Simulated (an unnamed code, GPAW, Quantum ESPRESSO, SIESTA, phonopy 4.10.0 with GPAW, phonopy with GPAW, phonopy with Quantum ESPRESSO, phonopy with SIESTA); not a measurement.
System: NaI, space group Fm-3m.

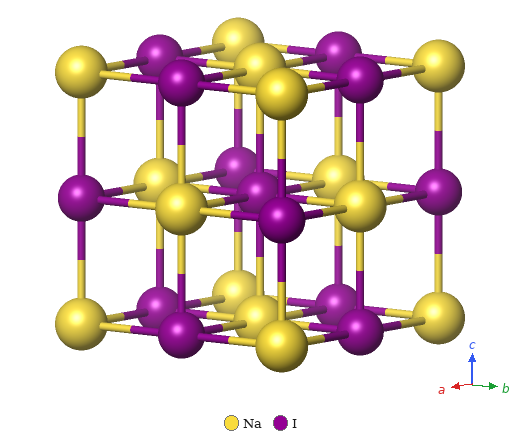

The structure (sodium yellow, iodine purple). Some periodic images of atoms are drawn too.

```
Na I
1.0
     0.00000    3.13336    3.13336
     3.13336    0.00000    3.13336
     3.13336    3.13336    0.00000
Na I
1 1
Direct
  0.00000 0.00000 0.00000
  0.50000 0.50000 0.50000
```

Level of theory: DFT LDA, scalar-relativistic, plane waves, GPAW PAW setups, in phonopy 4.10.0 with GPAW 26.7.0. Run with cutoff 650 eV, smearing width 0.01 eV, 6×6×6 k-mesh, own relaxed cell on, 1×1×1 supercell, displacement 0.02 Å, n displaced cells 2.

No LO-TO term; unit eigenvectors of the mass-weighted matrix.

Question: Predict the vibrational modes at Γ.

2 atoms give 6 modes, of which three are translations at zero and 3 are optical. In the optical mode the centre of mass rests, so Na takes the share M(I)/(M(Na) + M(I)) = 85 % of the kinetic energy. The highest mode in this list at Γ lies at 130.5 cm⁻¹.

The modes at Γ (shares of kinetic energy by element, %):

| mode | frequency (cm⁻¹) | symmetry | Na % | I % |
| --- | --- | --- | --- | --- |
| 1 | 0.0 | T1u | 15 | 85 |
| 2 | 0.0 | T1u | 15 | 85 |
| 3 | 0.0 | T1u | 15 | 85 |
| 4 | 130.5 | T1u | 85 | 15 |
| 5 | 130.5 | T1u | 85 | 15 |
| 6 | 130.5 | T1u | 85 | 15 |

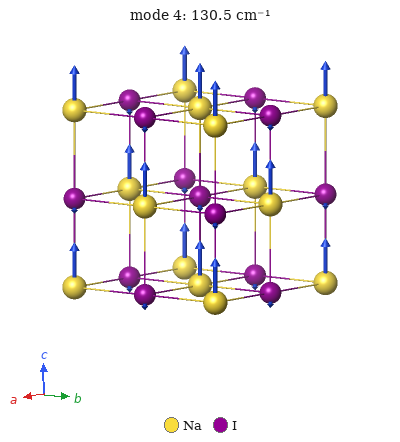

Displacement patterns of mode 4 at Γ; arrows are exaggerated.

Measured cost of this study's runs, whether or not they are used above (LDA, NaI, 2 atoms, k-mesh 6×6×6), on shared hosts:

| program | run | cutoff | basis | supercell | hardware | wall time |
| --- | --- | --- | --- | --- | --- | --- |
| unnamed code | SCF | 420 eV | – | – | 4 threads of Intel Xeon at 2.50GHz (Skylake/Cascade Lake) | 2.7 s |

[Host names and launcher messages were left out of these logs when they were recorded.]

[Logs are printed without paths, hosts, clocks, repeated set-up lines and the standing remarks that a program may print on its own settings, such as how far it seeks lower states.]

[Hosts, paths, dates, database ids (printed as entryN), source tags and the programs' standing remarks are cut or masked in the printed files.]

[This study's Quantum ESPRESSO runs used version 7.5.]
